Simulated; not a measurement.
# HBr₂ (doublet): a spread of methods, bases and active spaces at distance Br1–H2 along a hydrogen transfer = 1.889 Å

What do other methods, bases and active spaces give for HBr₂ (doublet) at this geometry, and how long do they take?

Method: the settings change from run to run; program: unnamed code, Gaussian basis.

### Step 1. What is computed

The geometry derives from fragments relaxed apart (PBE0/def2-TZVP) and kept rigid, so it is no stationary point. A hydrogen atom is moved between rigid fragments. No spin-orbit coupling is included. The filled d shell of Br may be among the frozen orbitals whatever the setting's name suggests; the logs give the count.

3 atoms, charge 0, spin multiplicity 2.

Atoms are counted from 1 here; the program's logs count them from 0.

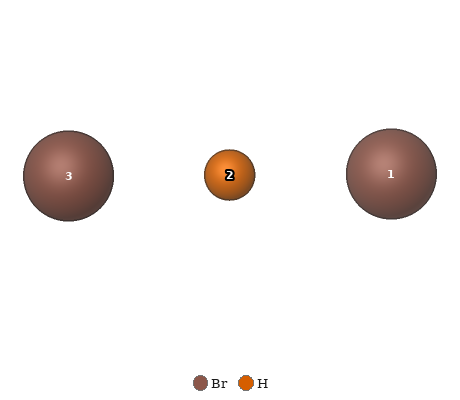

The structure; bromine brown, hydrogen orange; atoms are numbered from 1 in the order of the file.

Coordinates:

```xyz
3

Br    0.0000    0.0000   -1.8863
H     0.0000    0.0000    0.0027
Br    0.0000    0.0000    1.8837
```

### Step 2. CCSD(T) on ROHF/STO-3G

Input file in.yaml:

```yaml
crystal:
  periodic: [false, false, false]
  atoms:
    - {symbol: Br, position_ang: [0.000000, 0.000000, -1.886333]}
    - {symbol: H, position_ang: [0.000000, 0.000000, 0.002667]}
    - {symbol: Br, position_ang: [0.000000, 0.000000, 1.883667]}
basis:
  gaussian: {orbitals: STO-3G}
magnetization: {spin_polarized: false, initial_magnetization: 1}
correlation: {method: ccsd_t, electrons: all}
accuracy: high
```

Run with:

```
dft run in.yaml --threads 1 --pin off --events-out ev --progress --plain --max-ram 2393MiB
```

Standard output (excerpt; [...] marks lines left out):

```text
Functional definition: HF
  name "HF"
  cite "Fock, Z. Phys. 61, 126 (1930) doi:10.1007/BF01340294"
  parent pbe
[...]
419 factors; integrals over basis functions are off by at most 1.9e-8 eV
[...]
mean field -138500.38554844 eV, -5089.7952899720 hartree, gradient 2.3e-8 eV, S^2 0.750000; 16 other end points of the search recorded, 0 dependent functions left out
[...]
determinant -138500.38554844 eV, -5089.7952899720 hartree, with singles and doubles -138501.80059882 eV, -5089.8472921143 hartree
determinant -138500.28482244 eV, -5089.7915883599 hartree, with singles and doubles -138501.18692359 eV, -5089.8247399657 hartree
determinant -138500.23491068 eV, -5089.7897541363 hartree, with singles and doubles -138501.14071072 eV, -5089.8230416740 hartree
determinant -138499.31480800 eV, -5089.7559409867 hartree, with singles and doubles -138500.90708517 eV, -5089.8144560933 hartree
determinant -138499.23974313 eV, -5089.7531824035 hartree, with singles and doubles -138500.84606939 eV, -5089.8122138049 hartree
reference -138500.38554844 eV, -5089.7952899720 hartree; 36, 35 occupied and 1, 2 virtual orbitals, 419 factors
second order -0.68984157 eV of doubles, -0.14788544 eV of singles
cycle   1  -1.41480757 eV  change    2.4e-4 eV  update   4.6e-4
[...]
cycle  14  -1.41453245 eV  change    1.4e-9 eV  update   1.3e-9
perturbative correction -0.00301250 eV, -0.0001107072 hartree
Total energy: -138501.80309339 eV, -5089.8473837880 hartree
```

Run time: 14 s. Hardware: 1 thread of Arm Neoverse V1, shared host.

From the report: correlation -1.4175 eV; T1 0.012; largest double amplitude 0.18.

### Step 3. CCSD(T)/def2-mTZVP

in.yaml, as its differences from that of step 2:

```diff
@@ -7,5 +7,6 @@
 basis:
-  gaussian: {orbitals: STO-3G}
+  gaussian: {orbitals: def2-mTZVP}
 magnetization: {spin_polarized: false, initial_magnetization: 1}
-correlation: {method: ccsd_t, electrons: all}
-accuracy: high
+hamiltonian: {xc: {name: PBE}, pseudopotentials: {relativity: scalar}}
+correlation: {method: ccsd_t, electrons: outside_noble_gas}
+output: {forces: true}
```

Launched as before.

Standard output (excerpt; [...] marks lines left out):

```text
Functional definition: PBE
  name "PBE"
  cite "Perdew, Burke & Ernzerhof, Phys. Rev. Lett. 77, 3865 (1996) doi:10.1103/PhysRevLett.77.3865"
  parent pbe
[...]
675 factors; integrals over basis functions are off by at most 3.6e-4 eV
[...]
mean field -141432.12983703 eV, -5197.5349053700 hartree, gradient 2.1e-6 eV, S^2 0.750000; 16 other end points of the search recorded, 0 dependent functions left out
[...]
28 core orbitals not correlated: weight in the atoms' cores, before any rotation towards them, 1.000 or more for the frozen orbitals, at most 0.000 for the correlated occupied ones
reference -141356.42730676 eV, -5194.7528886958 hartree; 8, 7 occupied and 39, 40 virtual orbitals, 675 factors
second order -8.21434517 eV of doubles, -0.38745619 eV of singles
cycle   1  -8.06556366 eV  change    -1.6e0 eV  update   8.7e-2
[...]
cycle  26  -8.80283639 eV  change   -7.2e-8 eV  update   2.8e-8
perturbative correction -0.40201797 eV, -0.0147738880 hartree
WARN: these amplitudes may be one of several solutions (largest doubles amplitude 0.13, level shift 9.05 eV)
WARN: in the space of 8 natural orbitals, full CI finds another state of this spin 0.178 eV below this run's state, or below the method's energy where it doesn't find this run's state
[...]
Total energy: -141365.63216113 eV, -5195.0911608543 hartree
Relativity: scalar
Atom 0 at     0.000000     0.000000    -1.886333 Å, force     0.000000    -0.000000     0.634617 eV/Å
Atom 1 at     0.000000     0.000000     0.002667 Å, force    -0.000000     0.000000     1.520075 eV/Å
Atom 2 at     0.000000     0.000000     1.883667 Å, force    -0.000000    -0.000000    -2.154692 eV/Å
Dipole moment:     0.000000    -0.000000    -0.381111 e Å
```

Wall time 47 s (1 thread of Arm Neoverse V1, shared host); peak memory 0.3 GiB.

From the report: correlation -9.2049 eV; T1 0.039; largest double amplitude 0.13. The orbitals are Kohn-Sham ones, so correlation energy and T1 don't compare with those on Hartree-Fock orbitals. The report flags that the cluster equations may have other roots.

### Step 4. NEVPT2(1,2)/cc-pVDZ

Input file in.yaml:

```yaml
crystal:
  periodic: [false, false, false]
  atoms:
    - {symbol: Br, position_ang: [0.000000, 0.000000, -1.886333]}
    - {symbol: H, position_ang: [0.000000, 0.000000, 0.002667]}
    - {symbol: Br, position_ang: [0.000000, 0.000000, 1.883667]}
basis:
  gaussian: {orbitals: cc-pVDZ}
magnetization: {spin_polarized: false, initial_magnetization: 1}
correlation: {method: sc_nevpt2, electrons: outside_noble_gas, active_space: {window: {electrons: 1, orbitals: 2}}}
accuracy: high
```

The command is unchanged.

Standard output (excerpt; [...] marks lines left out):

```text
Functional definition: HF
  name "HF"
  cite "Fock, Z. Phys. 61, 126 (1930) doi:10.1007/BF01340294"
  parent pbe
[...]
1059 factors; integrals over basis functions are off by at most 4.7e-9 eV
[...]
mean field -140009.98687361 eV, -5145.2721154275 hartree, gradient 2.2e-8 eV, S^2 0.750000; 11 other end points of the search recorded, 0 dependent functions left out
reference -140009.98687361 eV, -5145.2721154275 hartree; 36, 35 occupied and 23, 24 virtual orbitals, 1059 factors
state -140009.98687361 eV, -5145.2721154275 hartree
state -140009.98687361 eV, -5145.2721154275 hartree; corrected -140016.29251714 eV, -5145.5038435532 hartree
state -140009.95391335 eV, -5145.2709041603 hartree
state -140009.95391335 eV, -5145.2709041603 hartree; corrected -140016.26212004 eV, -5145.5027264802 hartree
state -140009.98687361 eV, -5145.2721154275 hartree; corrected -140016.29251714 eV, -5145.5038435532 hartree
state -140009.90676893 eV, -5145.2691716347 hartree
state -140009.90676893 eV, -5145.2691716347 hartree; corrected -140016.61782219 eV, -5145.5157982932 hartree
state -140009.90676893 eV, -5145.2691716347 hartree; corrected -140016.61782219 eV, -5145.5157982932 hartree
WARN: 1 active orbitals are nearly empty or full. The corrections depend on them more than the energy does, and are more stable in an active space without them
WARN: the results are in doubt because another end's mean lies 0.080 eV lower, and its corrected mean 0.325 eV higher
Total energy: -140016.61782219 eV, -5145.5157982932 hartree
In doubt: another end's mean lies 0.080 eV lower, and its corrected mean 0.325 eV higher
```

Run time: 43 s. Hardware: 1 thread of Arm Neoverse V1, shared host.

From the report: 2 determinants; active occupations 1.00, 0.00. Mind the lines of doubt at the end of the log.

### Step 5. The runs in one table

Where basis and cores are those of an earlier UCCSDT(Q)/cc-pVDZ run (-140017.6149 eV), and the state is the same kind, the miss against it is given. † marks a result that the program doubts.

| level | correlated | functions | energy (eV) | from UCCSDT(Q) (meV) | time |
| --- | --- | --- | --- | --- | --- |
| CCSD(T) on ROHF/STO-3G | all | 37 | -138501.8031 |  | 14 s |
| CCSD(T)/def2-mTZVP (on PBE orbitals, relativity set) † | outside noble gas | 75 | -141365.6322 |  | 47 s |
| NEVPT2(1,2)/cc-pVDZ † | outside noble gas | 59 | -140016.6178 | 997.1 | 43 s |

### Step 6. Summary of results

| quantity | value |
| --- | --- |
| runs | 3 |
| quickest | CCSD(T) on ROHF/STO-3G, 14 s |
| slowest | CCSD(T)/def2-mTZVP (on PBE orbitals, relativity set) †, 47 s |

Total energies in different bases, with other cores or another treatment of relativity can't be set against each other. CCSD(T)/def2-mTZVP (on PBE orbitals, relativity set) † took 3 times as long as CCSD(T) on ROHF/STO-3G; the jobs differ in more than the method.
